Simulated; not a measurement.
# NdPbI4: a trial structure relaxed, part 2 of 3

Where does this trial cell of NdPbI4 go when cell and atoms are let free?

DFT PBE, scalar-relativistic, plane waves, PAW; 4f electrons in the core of a trivalent norm-conserving potential. Earlier steps stand in the parts before.

## (3) Coarse relaxation

input.yaml, as its differences from that of step 2:

```diff
@@ -28 +28,6 @@
   eigenvalues: true
+relax:
+  adjacent_minimum: "off"
+  f_tol: 0.04
+  max_steps: 70
+  cell: { stress_tol: 0.4 }
```

Run with:

```console
$ dft run input.yaml --threads 1 --pin off --max-ram 2560MiB --backend cpu --events-out ev --progress --plain --runs-dir out
```

Log:

```text
Warning: RAYON_NUM_THREADS=1 ignored (pool sized by the plan → 1); use --threads N
Nd: read from a norm-conserving record beside PAW files; such a site has no one-centre terms, and under a hybrid no exact exchange with its core (scaled_semilocal), whatever hamiltonian.pseudopotentials.frozen_core_exchange says
Engine: dft, aarch64-unknown-linux-gnu
Pseudopotentials: kind: paw
Pseudopotential: Nd, nc, valence charge 11, recommended cutoff 653.07327 eV (normal), <dir>
Pseudopotential: Pb, paw, valence charge 14, recommended cutoff 420 eV (normal), Pb.paw
Pseudopotential: I, paw, valence charge 17, recommended cutoff 420 eV (normal), I.paw
Functional definition: PBE
  parameter kappa = 0.804
  parameter beta = 0.06672455060314922
  exchange = pbe_x(kappa = kappa, mu = beta*pi^2/3)
  correlation = pbe_c(beta = beta)
Crystal: 6 atoms, lattice volume = 199.804 Å³
Basis set: ecut = 660 eV, 7659 PW (Γ), exchange–correlation on 90×90×128 points (8 copies of the dense FFT grid, shifted against one another)
Bands: 56, of which v1, the nominal top of the filled ones, is band 47 counted from 1 (46 counted from 0)
Symmetry: 16 space group operations
Space group: P4/mmm (ITA 123), of the structure as read, at distance tolerance 5.8e-5 Å
k-points: 12 of 32
Non-local potential: Nd, projectors of the file, l = 0: 2, l = 1: 2, l = 2: 2, l = 3: 1
Non-local potential: Pb, projectors of the file, l = 0: 2, l = 1: 2, l = 2: 2, l = 3: 2
Non-local potential: I, projectors of the file, l = 0: 2, l = 1: 2, l = 2: 2, l = 3: 2
PAW form: soft (Blöchl's): semilocal exchange-correlation on the pseudo side does not see the compensation charge
PAW one-centre angular grid: Pb, 590 points (default); XC on 64 Gauss nodes
PAW one-centre angular grid: I, 590 points (default); XC on 64 Gauss nodes
Initial density: superposition of atomic densities (chi_scale 0.1, normalization cell, long waves kept (reshape's long-wave potential 0.06 eV rms))
Initial wavefunctions: pseudopotential atomic-orbital guess
Functional: x = pbe(κ = 0.804, μ = 0.2195149727645171), c = pbe(β = 0.06672455060314922)
SCF iter   1: F=—  HF=-43007.961252 eV  |F-HF|=—  |Δ(HF+E_count)|=         —  Δρ=5.80e-2  dr2=3.63e1  ethr=3.10e-3  ⟨swp⟩=9.7  Hψ=3085  notcnv=0  defer=2
preconditioner: auto → LDOS  [metal: Δε(μ)=0.047 eV  Ē_g=10.458 eV  σ=0.100 eV  W_gap=0.25  n_scr=36 (ndim 8)  ℏωp=17.6 eV  f_vac=0.060  D(μ)=7.82/eV (n_scr^D=58)  β→1.0]
SCF iter   2: F=—  HF=-43002.530345 eV  |F-HF|=—  |Δ(HF+E_count)|=    5.43e0  Δρ=4.88e-2  dr2=4.59e0  ethr=3.10e-3  ⟨swp⟩=5.0  Hψ=1740  notcnv=0  defer=23
SCF iter   3: F=—  HF=-43002.618848 eV  |F-HF|=—  |Δ(HF+E_count)|=   8.85e-2  Δρ=2.92e-2  dr2=3.21e0  ethr=3.10e-3  ⟨swp⟩=3.8  Hψ=1508  notcnv=0  defer=22
SCF iter   4: F=—  HF=-43002.353335 eV  |F-HF|=—  |Δ(HF+E_count)|=   2.66e-1  Δρ=2.04e-2  dr2=1.32e0  ethr=3.10e-3  ⟨swp⟩=3.9  Hψ=1307  notcnv=0  defer=21
SCF iter   5: F=—  HF=-43002.158220 eV  |F-HF|=—  |Δ(HF+E_count)|=   1.95e-1  Δρ=1.32e-2  dr2=3.05e-1  ethr=1.42e-3  ⟨swp⟩=3.0  Hψ=864  notcnv=0  defer=21
SCF iter   6: F=—  HF=-43002.159482 eV  |F-HF|=—  |Δ(HF+E_count)|=   1.26e-3  Δρ=5.34e-3  dr2=6.41e-2  ethr=3.28e-4  ⟨swp⟩=3.6  Hψ=1198  notcnv=0  defer=18
SCF iter   7: F=—  HF=-43002.155577 eV  |F-HF|=—  |Δ(HF+E_count)|=   3.91e-3  Δρ=1.57e-3  dr2=1.08e-2  ethr=6.89e-5  ⟨swp⟩=2.1  Hψ=1069  notcnv=0  defer=18
SCF iter   8: F=—  HF=-43002.154657 eV  |F-HF|=—  |Δ(HF+E_count)|=   9.20e-4  Δρ=5.21e-4  dr2=1.41e-3  ethr=1.16e-5  ⟨swp⟩=2.0  Hψ=907  notcnv=0  defer=18
SCF iter   9: F=—  HF=-43002.154795 eV  |F-HF|=—  |Δ(HF+E_count)|=   1.38e-4  Δρ=1.72e-4  dr2=5.10e-5  ethr=1.52e-6  ⟨swp⟩=2.0  Hψ=806  notcnv=0  defer=18
SCF iter  10: F=—  HF=-43002.154864 eV  |F-HF|=—  |Δ(HF+E_count)|=   6.93e-5  Δρ=3.77e-5  dr2=2.89e-6  ethr=5.49e-8  ⟨swp⟩=2.0  Hψ=989  notcnv=0  defer=18
SCF iter  11: F=—  HF=-43002.154868 eV  |F-HF|=—  |Δ(HF+E_count)|=   4.01e-6  Δρ=1.39e-5  dr2=6.04e-7  ethr=3.10e-9  ⟨swp⟩=2.0  Hψ=980  notcnv=0  defer=18
SCF iter  12: F=-43002.154868 eV  HF=-43002.154868 eV  |F-HF|=6.07e-9  |Δ(HF+E_count)|=   2.36e-7  Δρ=3.73e-6  dr2=2.32e-8  ethr=1.08e-10  ⟨swp⟩=15.0  Hψ=3858  notcnv=0
SCF 1 converged in 12 iterations: F = -43002.154868 eV  dr2 = 2.32e-8
relax step   1: F+E_penalty+E_count = -43002.15486848 eV  Δ(F+E_penalty+E_count) = +0.000e0 eV  max|allowed force component| = 8.012e-1 eV/Å  Δτ_max = 0.0000 Å  P = +9.082 GPa  Ω = 199.804 Å³  (12 SCF iters, dr2 threshold 1.00e-7 eV, accepted)
Crystal: 6 atoms, lattice volume = 228.955 Å³
Basis set: ecut = 660 eV, 8785 PW (Γ), exchange–correlation on 90×90×128 points (8 copies of the dense FFT grid, shifted against one another)
Initial density: handed on by an earlier stage of this run
Initial wavefunctions: those handed on with the density
iter 1 solved again at ethr=1.10e-3 eV; its pass at ethr=3.10e-3 eV (dr2=1.02e0 eV) is discarded
SCF iter   1: F=—  HF=-43003.350745 eV  |F-HF|=—  |Δ(HF+E_count)|=         —  Δρ=8.92e-3  dr2=1.03e0  ethr=1.10e-3  ⟨swp⟩=1.4  Hψ=3692  notcnv=0
preconditioner: auto → LDOS  [metal: Δε(μ)=0.062 eV  Ē_g=8.670 eV  σ=0.100 eV  W_gap=0.34  n_scr=48 (ndim 8)  ℏωp=14.5 eV  f_vac=0.116  D(μ)=5.58/eV (n_scr^D=36)  β→1.0]
SCF iter   2: F=—  HF=-43003.155595 eV  |F-HF|=—  |Δ(HF+E_count)|=   1.95e-1  Δρ=5.77e-3  dr2=1.42e-1  ethr=1.10e-3  ⟨swp⟩=3.6  Hψ=1031  notcnv=0
SCF iter   3: F=—  HF=-43003.159787 eV  |F-HF|=—  |Δ(HF+E_count)|=   4.19e-3  Δρ=4.25e-3  dr2=1.36e-1  ethr=1.53e-4  ⟨swp⟩=2.9  Hψ=1445  notcnv=0  defer=22
SCF iter   4: F=—  HF=-43003.134751 eV  |F-HF|=—  |Δ(HF+E_count)|=   2.50e-2  Δρ=1.95e-3  dr2=8.80e-3  ethr=1.46e-4  ⟨swp⟩=3.8  Hψ=1347  notcnv=0  defer=23
SCF iter   5: F=—  HF=-43003.134132 eV  |F-HF|=—  |Δ(HF+E_count)|=   6.19e-4  Δρ=1.04e-3  dr2=2.37e-3  ethr=9.47e-6  ⟨swp⟩=3.0  Hψ=1312  notcnv=0  defer=23
SCF iter   6: F=—  HF=-43003.134245 eV  |F-HF|=—  |Δ(HF+E_count)|=   1.13e-4  Δρ=4.14e-4  dr2=3.87e-4  ethr=2.55e-6  ⟨swp⟩=2.0  Hψ=1209  notcnv=0  defer=23
SCF iter   7: F=—  HF=-43003.134266 eV  |F-HF|=—  |Δ(HF+E_count)|=   2.08e-5  Δρ=1.39e-4  dr2=3.04e-5  ethr=4.16e-7  ⟨swp⟩=2.0  Hψ=1231  notcnv=0  defer=23
SCF iter   8: F=—  HF=-43003.134298 eV  |F-HF|=—  |Δ(HF+E_count)|=   3.20e-5  Δρ=4.56e-5  dr2=9.03e-6  ethr=3.27e-8  ⟨swp⟩=2.1  Hψ=973  notcnv=0  defer=23
SCF iter   9: F=—  HF=-43003.134302 eV  |F-HF|=—  |Δ(HF+E_count)|=   3.98e-6  Δρ=2.09e-5  dr2=1.23e-6  ethr=9.71e-9  ⟨swp⟩=2.0  Hψ=940  notcnv=0  defer=23
SCF iter  10: F=-43003.134303 eV  HF=-43003.134303 eV  |F-HF|=1.34e-7  |Δ(HF+E_count)|=   8.97e-7  Δρ=8.29e-6  dr2=3.12e-7  ethr=6.45e-10  ⟨swp⟩=12.3  Hψ=3178  notcnv=0
SCF 2 converged in 10 iterations: F = -43003.134303 eV  dr2 = 3.12e-7
relax step   2: F+E_penalty+E_count = -43003.13430258 eV  Δ(F+E_penalty+E_count) = -9.794e-1 eV  max|allowed force component| = 1.758e-1 eV/Å  Δτ_max = 0.0953 Å  P = +1.609 GPa  Ω = 228.955 Å³  energy of the carried Pulay correction = -1.886e-4 eV  (10 SCF iters, dr2 threshold 6.00e-7 eV, accepted)
Crystal: 6 atoms, lattice volume = 238.661 Å³
Basis set: ecut = 660 eV, 9189 PW (Γ), exchange–correlation on 90×90×128 points (8 copies of the dense FFT grid, shifted against one another)
iter 1 solved again at ethr=1.38e-4 eV; its pass at ethr=3.10e-3 eV (dr2=1.29e-1 eV) is discarded
SCF iter   1: F=—  HF=-43003.228331 eV  |F-HF|=—  |Δ(HF+E_count)|=         —  Δρ=2.89e-3  dr2=1.31e-1  ethr=1.38e-4  ⟨swp⟩=2.0  Hψ=3451  notcnv=0
preconditioner: auto → LDOS  [metal: Δε(μ)=0.028 eV  Ē_g=8.302 eV  σ=0.100 eV  W_gap=0.15  n_scr=48 (ndim 8)  ℏωp=14.2 eV  f_vac=0.116  D(μ)=6.42/eV (n_scr^D=36)  β→1.0]
SCF iter   2: F=—  HF=-43003.214162 eV  |F-HF|=—  |Δ(HF+E_count)|=   1.42e-2  Δρ=2.75e-3  dr2=2.94e-2  ethr=1.38e-4  ⟨swp⟩=4.1  Hψ=1439  notcnv=0
SCF iter   3: F=—  HF=-43003.208834 eV  |F-HF|=—  |Δ(HF+E_count)|=   5.33e-3  Δρ=1.32e-3  dr2=1.50e-2  ethr=3.16e-5  ⟨swp⟩=2.0  Hψ=1303  notcnv=0
SCF iter   4: F=—  HF=-43003.207497 eV  |F-HF|=—  |Δ(HF+E_count)|=   1.34e-3  Δρ=8.37e-4  dr2=6.45e-3  ethr=1.62e-5  ⟨swp⟩=1.0  Hψ=681  notcnv=0
SCF iter   5: F=—  HF=-43003.206608 eV  |F-HF|=—  |Δ(HF+E_count)|=   8.89e-4  Δρ=4.05e-4  dr2=7.98e-4  ethr=6.94e-6  ⟨swp⟩=1.4  Hψ=674  notcnv=0
SCF iter   6: F=—  HF=-43003.206574 eV  |F-HF|=—  |Δ(HF+E_count)|=   3.41e-5  Δρ=1.22e-4  dr2=4.63e-5  ethr=8.58e-7  ⟨swp⟩=2.2  Hψ=987  notcnv=0
SCF iter   7: F=—  HF=-43003.206586 eV  |F-HF|=—  |Δ(HF+E_count)|=   1.21e-5  Δρ=4.38e-5  dr2=4.77e-6  ethr=4.98e-8  ⟨swp⟩=2.0  Hψ=1234  notcnv=0
SCF iter   8: F=—  HF=-43003.206591 eV  |F-HF|=—  |Δ(HF+E_count)|=   5.24e-6  Δρ=1.75e-5  dr2=9.19e-7  ethr=5.13e-9  ⟨swp⟩=2.0  Hψ=992  notcnv=0
SCF iter   9: F=-43003.206592 eV  HF=-43003.206592 eV  |F-HF|=7.49e-8  |Δ(HF+E_count)|=   4.29e-7  Δρ=7.18e-6  dr2=2.26e-7  ethr=6.45e-10  ⟨swp⟩=10.2  Hψ=2997  notcnv=0
SCF 3 converged in 9 iterations: F = -43003.206592 eV  dr2 = 2.26e-7
relax step   3: F+E_penalty+E_count = -43003.20659183 eV  Δ(F+E_penalty+E_count) = -7.229e-2 eV  max|allowed force component| = 1.487e-3 eV/Å  Δτ_max = 0.0411 Å  P = +0.345 GPa  Ω = 238.661 Å³  energy of the carried Pulay correction = -2.459e-4 eV  (9 SCF iters, dr2 threshold 6.00e-7 eV, accepted)
Crystal: 6 atoms, lattice volume = 241.128 Å³
Basis set: ecut = 660 eV, 9341 PW (Γ), exchange–correlation on 90×90×128 points (8 copies of the dense FFT grid, shifted against one another)
iter 1 solved again at ethr=7.31e-6 eV; its pass at ethr=3.10e-3 eV (dr2=6.80e-3 eV) is discarded
SCF iter   1: F=—  HF=-43003.211268 eV  |F-HF|=—  |Δ(HF+E_count)|=         —  Δρ=6.72e-4  dr2=7.23e-3  ethr=7.31e-6  ⟨swp⟩=2.7  Hψ=3183  notcnv=0
preconditioner: auto → LDOS  [metal: Δε(μ)=0.040 eV  Ē_g=8.210 eV  σ=0.100 eV  W_gap=0.22  n_scr=48 (ndim 8)  ℏωp=14.1 eV  f_vac=0.116  D(μ)=6.49/eV (n_scr^D=36)  β→1.0]
SCF iter   2: F=—  HF=-43003.210400 eV  |F-HF|=—  |Δ(HF+E_count)|=   8.68e-4  Δρ=6.05e-4  dr2=1.51e-3  ethr=7.31e-6  ⟨swp⟩=2.2  Hψ=897  notcnv=0
SCF iter   3: F=—  HF=-43003.210188 eV  |F-HF|=—  |Δ(HF+E_count)|=   2.13e-4  Δρ=3.40e-4  dr2=1.00e-3  ethr=1.62e-6  ⟨swp⟩=2.0  Hψ=1232  notcnv=0
SCF iter   4: F=—  HF=-43003.210094 eV  |F-HF|=—  |Δ(HF+E_count)|=   9.41e-5  Δρ=2.18e-4  dr2=4.13e-4  ethr=1.08e-6  ⟨swp⟩=1.0  Hψ=672  notcnv=0
SCF iter   5: F=—  HF=-43003.210060 eV  |F-HF|=—  |Δ(HF+E_count)|=   3.39e-5  Δρ=1.08e-4  dr2=5.20e-5  ethr=4.44e-7  ⟨swp⟩=1.5  Hψ=678  notcnv=0
SCF iter   6: F=—  HF=-43003.210058 eV  |F-HF|=—  |Δ(HF+E_count)|=   1.29e-6  Δρ=3.54e-5  dr2=3.61e-6  ethr=5.60e-8  ⟨swp⟩=2.0  Hψ=985  notcnv=0
SCF iter   7: F=-43003.210058 eV  HF=-43003.210058 eV  |F-HF|=3.35e-7  |Δ(HF+E_count)|=   2.63e-7  Δρ=1.29e-5  dr2=3.53e-7  ethr=5.85e-10  ⟨swp⟩=6.7  Hψ=3502  notcnv=0
SCF 4 converged in 7 iterations: F = -43003.210058 eV  dr2 = 3.53e-7
relax step   4: F+E_penalty+E_count = -43003.21005846 eV  Δ(F+E_penalty+E_count) = -3.467e-3 eV  max|allowed force component| = 3.465e-3 eV/Å  Δτ_max = 0.0051 Å  P = +0.058 GPa  Ω = 241.128 Å³  energy of the carried Pulay correction = -2.600e-4 eV  (7 SCF iters, dr2 threshold 5.44e-7 eV, accepted)
Basis set: ecut = 660 eV, 9341 PW (Γ), exchange–correlation on 96×96×144 points (8 copies of the dense FFT grid, shifted against one another)
Initial wavefunctions: pseudopotential atomic-orbital guess (no wavefunctions were taken with the density)
iter 1 solved again at ethr=2.04e-7 eV; its pass at ethr=3.10e-3 eV (dr2=1.90e-4 eV) is discarded
SCF iter   1: F=—  HF=-43003.206685 eV  |F-HF|=—  |Δ(HF+E_count)|=         —  Δρ=1.76e-4  dr2=2.18e-6  ethr=2.04e-7  ⟨swp⟩=3.9  Hψ=4744  notcnv=0
preconditioner: auto → LDOS  [metal: Δε(μ)=0.040 eV  Ē_g=8.191 eV  σ=0.100 eV  W_gap=0.22  n_scr=48 (ndim 8)  ℏωp=14.1 eV  f_vac=0.115  D(μ)=6.43/eV (n_scr^D=36)  β→1.0]
SCF iter   2: F=—  HF=-43003.210998 eV  |F-HF|=—  |Δ(HF+E_count)|=   4.31e-3  Δρ=9.21e-6  dr2=4.27e-7  ethr=2.35e-9  ⟨swp⟩=3.1  Hψ=1299  notcnv=0
SCF iter   3: F=—  HF=-43003.211000 eV  |F-HF|=—  |Δ(HF+E_count)|=   1.69e-6  Δρ=4.98e-6  dr2=8.37e-8  ethr=4.59e-10  ⟨swp⟩=2.2  Hψ=873  notcnv=0
SCF iter   4: F=—  HF=-43003.211000 eV  |F-HF|=—  |Δ(HF+E_count)|=   1.90e-7  Δρ=3.86e-6  dr2=8.39e-8  ethr=9.00e-11  ⟨swp⟩=2.2  Hψ=1239  notcnv=0
SCF iter   5: F=—  HF=-43003.211000 eV  |F-HF|=—  |Δ(HF+E_count)|=   5.18e-8  Δρ=1.74e-6  dr2=1.43e-8  ethr=9.00e-11  ⟨swp⟩=3.0  Hψ=1297  notcnv=0
SCF iter   6: F=-43003.211000 eV  HF=-43003.211000 eV  |F-HF|=6.55e-10  |Δ(HF+E_count)|=   4.58e-8  Δρ=6.98e-7  dr2=2.45e-9  ethr=4.13e-12  ⟨swp⟩=6.6  Hψ=3182  notcnv=0
SCF 5 converged in 6 iterations: F = -43003.211000 eV  dr2 = 2.45e-9
relax step   5: F+E_penalty+E_count = -43003.21099993 eV  Δ(F+E_penalty+E_count) = -9.415e-4 eV  max|allowed force component| = 3.408e-3 eV/Å  Δτ_max = 0.0000 Å  P = +0.068 GPa  Ω = 241.128 Å³  stress off target by 1.27e-1 GPa  SCF on the basis re-selected at this cell (its energy is not comparable with the rows above)  (6 SCF iters)
basis re-selected at this cell: Δ(F+E_penalty+E_count) = -9.415e-4 eV, ΔP = +0.010 GPa vs the last step (what re-selecting the basis moved, of the pressure what is left beyond the Pulay correction that the steps carried, after the strain that the cell walked since its last selection, with what the two solves' SCF thresholds leave and, on support functions, any second-order correction that the steps lacked; it is no measure of the basis error at this ecutwfc). The dense FFT grid was sized anew with the basis: this SCF ran on 48×48×72 points, the steps before it on 45×45×64, so part of this shift can come from that change (see relax.cell in the input reference). This SCF's stress stands 1.27e-1 GPa from its target on what of the cell is left free (relax.cell.stress_tol is 4.00e-1 GPa) and its largest allowed force component is 3.41e-3 eV/Å (relax.f_tol is 4.00e-2 eV/Å): within both
SCF converged after 6 iterations
Free energy (F): -43003.211000 eV
Harris-Foulkes:  -43003.211000 eV  (|F-HF|=6.55e-10)
Internal energy: -43003.178860 eV  (E = F + TS)
E sigma→0 (E₀):  -43003.194930 eV
Entropy (-TS):   -0.032140 eV (-5.357 meV/atom)
Fermi energy:    8.280733 eV
--- Per-component energies (eV) ---
  E_band       = -1695.424136
  E_kinetic    = 1279.605995
  E_local      = -9939.783588  (includes V_loc(G=0)·N_el)
  E_nonlocal   = 39.115002
  E_hartree    = 4874.426212
  E_xc         = -986.391766
  E_vxc        = -825.000991  (∫ρ·V_xc dr)
  E_paw        = -29669.024550  (= ΣΔE_a)
  E_vpaw       = -1998.214953  (= ΣTr[D̂ρ^β])
  E_aug_tail   = -0.000097  (compensation charges beyond the density's cutoff)
  E_ewald      = -8601.126067
  E_smearing   = -0.032140  (= −TS)
  E_closure    = 0.000000  (closes the sum)
  Σ components = -43003.211000   (vs F -43003.211000, Δ=0.00e0)
--- Forces (eV/Å), atoms counted from 1 ---
  atom   1  Nd    -0.00000000     0.00000000     0.00000000
  atom   2  Pb     0.00000000     0.00000000     0.00000000
  atom   3  I      0.00000000     0.00000000     0.00340850
  atom   4  I      0.00000000     0.00000000    -0.00340850
  atom   5  I      0.00000000     0.00000000    -0.00340850
  atom   6  I      0.00000000     0.00000000     0.00340850
  max |Σ_I F_I| component: 3.47e-18 eV/Å
--- Stress (GPa, compression-positive) ---
        0.037900       0.000000       0.000000
        0.000000       0.037900       0.000000
        0.000000       0.000000       0.127181
  P = ⅓ Tr σ = 0.0677 GPa (0.677 kbar)
--- Band table (eV; the first three rows and the last of 12) ---
  k-point 0: bands = ["-37.9703", "-37.9703", "-37.9698", "-37.9698", "-37.9697", "-37.9685", "-37.9685", "-37.9674", "-37.9575", "-37.9575", "-37.9541", "-37.9541", "-37.9509", "-37.9509", "-37.9505", "-37.9505", "-37.9505", "-37.9498", "-37.9495", "-37.9487", "-31.7357", "-12.8335", "-12.7363", "-12.7363", "-10.0407", "-10.0302", "-10.0170", "-10.0170", "-10.0073", "-6.2517", "-5.7238", "-5.3749", "-5.0422", "-0.9745", "3.1007", "3.1007", "3.2694", "3.2694", "3.3867", "3.4704", "4.9837", "5.3280", "5.3280", "5.5922", "5.5922", "5.9435", "8.3178", "8.3984", "8.5538", "8.6784", "8.6784", "10.1955", "10.2853", "10.5911", "10.5911", "11.6755"]
  k-point 1: bands = ["-37.9702", "-37.9702", "-37.9699", "-37.9699", "-37.9695", "-37.9687", "-37.9683", "-37.9676", "-37.9575", "-37.9575", "-37.9541", "-37.9541", "-37.9508", "-37.9508", "-37.9506", "-37.9506", "-37.9504", "-37.9499", "-37.9494", "-37.9489", "-31.7357", "-12.8336", "-12.7363", "-12.7363", "-10.0406", "-10.0302", "-10.0169", "-10.0169", "-10.0073", "-6.0625", "-5.9523", "-5.3090", "-5.1198", "-0.8161", "2.9439", "2.9439", "3.1449", "3.5105", "3.5105", "4.0149", "4.9751", "5.0345", "5.1463", "5.1463", "5.6102", "5.6102", "7.7642", "8.5619", "8.7503", "8.8380", "8.8380", "10.7667", "10.8735", "10.9063", "10.9063", "11.4661"]
  k-point 2: bands = ["-37.9703", "-37.9703", "-37.9698", "-37.9698", "-37.9695", "-37.9687", "-37.9683", "-37.9675", "-37.9570", "-37.9570", "-37.9546", "-37.9546", "-37.9509", "-37.9509", "-37.9505", "-37.9505", "-37.9504", "-37.9496", "-37.9496", "-37.9489", "-31.7356", "-12.8296", "-12.7509", "-12.7360", "-10.0380", "-10.0305", "-10.0208", "-10.0169", "-10.0070", "-6.1055", "-5.6413", "-5.4752", "-5.1588", "-1.0231", "2.8421", "3.3081", "3.4663", "3.5328", "3.5806", "3.5874", "4.7412", "4.8367", "5.0801", "5.1884", "5.3993", "5.7831", "8.2461", "8.3832", "8.7062", "9.0950", "9.4825", "10.0372", "10.5481", "10.6116", "10.7066", "12.2787"]
  k-point 11: bands = ["-37.9706", "-37.9702", "-37.9699", "-37.9696", "-37.9689", "-37.9689", "-37.9682", "-37.9682", "-37.9558", "-37.9558", "-37.9558", "-37.9558", "-37.9511", "-37.9509", "-37.9506", "-37.9504", "-37.9498", "-37.9498", "-37.9493", "-37.9493", "-31.7352", "-12.8180", "-12.7644", "-12.7644", "-10.0314", "-10.0296", "-10.0245", "-10.0245", "-10.0061", "-5.5590", "-5.5590", "-5.5320", "-5.5320", "-1.3542", "2.4505", "2.4594", "3.0820", "3.9241", "3.9241", "4.1383", "4.1383", "4.4200", "5.0916", "5.8764", "6.0477", "6.1567", "8.0319", "8.6785", "8.9337", "8.9337", "10.2083", "10.2083", "10.2636", "11.0483", "11.3827", "11.8481"]
--- Relaxed structure (4 steps of the walk, 4 accepted, 1 SCFs on fresh bases) ---
  F+E_penalty+E_count = -43003.21099993 eV   max|allowed force component| = 3.408e-3 eV/Å   (the final SCF, on the basis selected at the relaxed cell)
  cell:  # Å, volume = 241.1279 Å³
    - [5.491161368856846, 5.10744778822481e-34, 0.0]
    - [5.10744778822481e-34, 5.491161368856846, 0.0]
    - [0.0, 0.0, 7.99685247427762]
  atoms:
    - { symbol: Nd, position: [0.5, 0.5, 0.49999999999999994] }
    - { symbol: Pb, position: [-3.1444426833861864e-34, -1.1063779811914356e-35, 0.0] }
    - { symbol: I, position: [0.5, -4.076129404389504e-36, 0.7378411100670111] }
    - { symbol: I, position: [-2.11958729028254e-34, 0.5, 0.2621588899329885] }
    - { symbol: I, position: [0.5, -4.076129404389504e-36, 0.2621588899329885] }
    - { symbol: I, position: [-3.9596685642640865e-35, 0.5, 0.7378411100670111] }
```

It took 1.7 min on 1 thread of Arm Neoverse V1, shared host; peak memory 0.68 GiB.

Relaxation path:

```csv
step,E - E(step 1) (eV/cell),largest force component (eV/Å),pressure (GPa),volume (Å³)
1,0.0000,0.8012,9.08,199.80
2,-0.9794,0.1758,1.61,228.96
3,-1.0517,0.0015,0.34,238.66
4,-1.0552,0.0035,0.06,241.13
5,-1.0561,0.0034,0.07,241.13
```

Step 1 is the start. Step 5 repeats the geometry before it on a plane-wave basis chosen anew for that cell, so its energy need not be comparable with the rows above.

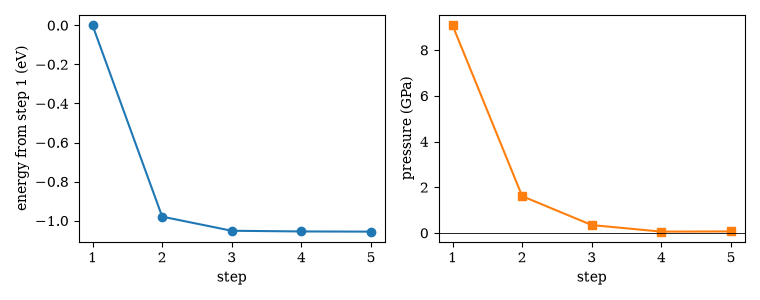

Energy and pressure along the relaxation.

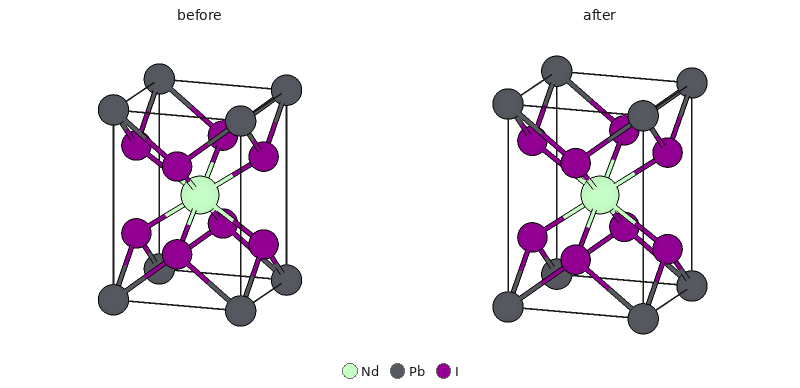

The structure before (left) and after (right) the relaxation, drawn at the same scale.

|  | before | after | change |
| --- | --- | --- | --- |
| a (Å) | 5.168 | 5.491 | +6.3 % |
| b (Å) | 5.168 | 5.491 | +6.3 % |
| c (Å) | 7.481 | 7.997 | +6.9 % |
| volume (Å³/atom) | 33.30 | 40.19 | +20.7 % |
| shortest distance (Å) | 3.110 | 3.340 | +7.4 % |
| space group (0.01 Å) | P4/mmm | P4/mmm | same |

Forces and stress were held to the start's 16 operations: a distortion of lower symmetry was not tested.

(Continued in part 3 of 3.)
